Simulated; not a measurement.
# PH (singlet): trial inputs and their diagnosis

3 inputs are run for PH (singlet) as typed; the log has to tell whether the result can be used and what must change.

Method: the settings change from run to run; program: unnamed code, Gaussian basis.

17 further runs of the same task are left out: 7 that didn't finish, 10 set aside as unsound or not needed. Runs told in other sessions of the task aren't counted.

## 1. What is computed

The geometry is a PBE0/def2-TZVP stationary point (not a proven minimum).

2 atoms, charge 0, spin multiplicity 1.

Atoms are counted from 1 here; the program's logs count them from 0.

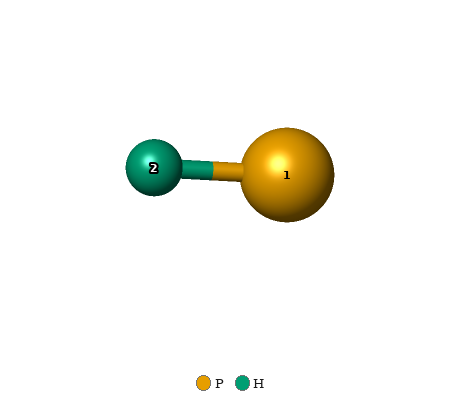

The geometry (phosphorus amber, hydrogen teal); atoms are numbered from 1 in the order of the file.

## 2. Attempt 1

File in.yaml:

```yaml
crystal:
  periodic: [false, false, false]
  atoms:
    - {symbol: P, position_ang: [0.000000, 0.000000, 0.000000]}
    - {symbol: H, position_ang: [0.000000, 0.000000, 1.427400]}
basis:
  gaussian: {orbitals: aug-cc-pVDZ}
correlation: {method: fic_mrcisd_q, electrons: outside_noble_gas, active_space: {window: {electrons: 2, orbitals: 2}, states: [{multiplicity: 1, irrep: Sigma, weights: [1]}]}}
```

Started as:

```console
$ dft run in.yaml --threads 1 --pin off --events-out ev --progress --plain --max-ram 2393MiB
```

The program printed:

```text
Functional definition: HF
  name "HF"
  cite "Fock, Z. Phys. 61, 126 (1930) doi:10.1007/BF01340294"
  parent pbe
  exchange = exact_x
  correlation = 0
591 factors; integrals over basis functions are off by at most 1.0e-7 eV
mean field evaluation 1: about -9284.6950 eV, gradient 5.8e0 eV
mean field evaluation 2: about -9284.6951 eV, gradient 5.8e0 eV
mean field evaluation 4: about -9284.9042 eV, gradient 3.5e-1 eV
mean field evaluation 8: about -9284.9051 eV, gradient 6.2e-5 eV
mean field evaluation 16: about -9284.9051 eV, gradient 1.2e-5 eV
mean field -9284.90514097 eV, -341.2139703960 hartree, gradient 9.5e-7 eV, S^2 0.000000; 2 other end points of the search recorded, 0 dependent functions left out; unrestricted orbitals would lower it
reference -9284.90514097 eV, -341.2139703960 hartree; 8, 8 occupied and 28, 28 virtual orbitals, 591 factors
Error: the irrep Sigma is not accepted for these orbitals, which take A1, B1, B2, A2, or 1 to 4
```

It took 0.3 s on 1 thread of Arm Neoverse V1, shared host.

Diagnosis: The run stopped with an error. The symmetry label isn't among those of the (sub)group in which the program labels its orbitals. Cure: name an irrep that the log lists.

## 3. Attempt 2

File in.yaml:

```yaml
crystal:
  periodic: [false, false, false]
  atoms:
    - {symbol: P, position_ang: [0.000000, 0.000000, 0.000000]}
    - {symbol: H, position_ang: [0.000000, 0.000000, 1.427400]}
basis:
  gaussian: {orbitals: aug-cc-pVDZ}
correlation: {active_space: {window: {electrons: 2, orbitals: 2}}}
magnetization: {spin_polarized: true, initial_magnetization: 0}
```

Same command.

The program printed:

```text
Error: invalid value for `correlation.active_space`: it starts from restricted Hartree–Fock orbitals; set hamiltonian.xc: hf without magnetization.spin_polarized
```

Wall time 0.03 s (1 thread of Arm Neoverse V1, shared host).

**Diagnosis.** The run was refused. An active space is asked on unrestricted orbitals. Cure: drop spin_polarized: true.

## 4. Attempt 3

File in.yaml:

```yaml
crystal:
  periodic: [false, false, false]
  atoms:
    - {symbol: P, position_ang: [0.000000, 0.000000, 0.000000]}
    - {symbol: H, position_ang: [0.000000, 0.000000, 1.427400]}
basis:
  gaussian: {orbitals: "6-31G*"}
magnetization: {spin_polarized: false, initial_magnetization: 1}
correlation: {method: ccsd, electrons: outside_noble_gas}
scf: {lower_state_search: full}
```

Launched as before.

The program printed:

```text
Error: a molecule whose nuclei and cores have a total charge of 16 cannot have a net charge of 0 together with 1 unpaired electrons
```

It took 0.03 s on 1 thread of Arm Neoverse V1, shared host.

Diagnosis: The run was refused. The number of unpaired electrons doesn't fit the electron count. To mend it, make charge and initial_magnetization agree.

## 5. How the runs ended

```tsv
attempt	level	ended	cause	time
1	MRCISD+Q(2,2)/aug-cc-pVDZ	stopped by an error	the symmetry label isn't among those of the (sub)group in which the program labels its orbitals	0.3 s
2	CASSCF(2,2)/aug-cc-pVDZ	refused	an active space is asked on unrestricted orbitals	0.03 s
3	CCSD on ROHF/6-31G*	refused	the number of unpaired electrons doesn't fit the electron count	0.03 s
```

1 stopped by an error, 2 refused.
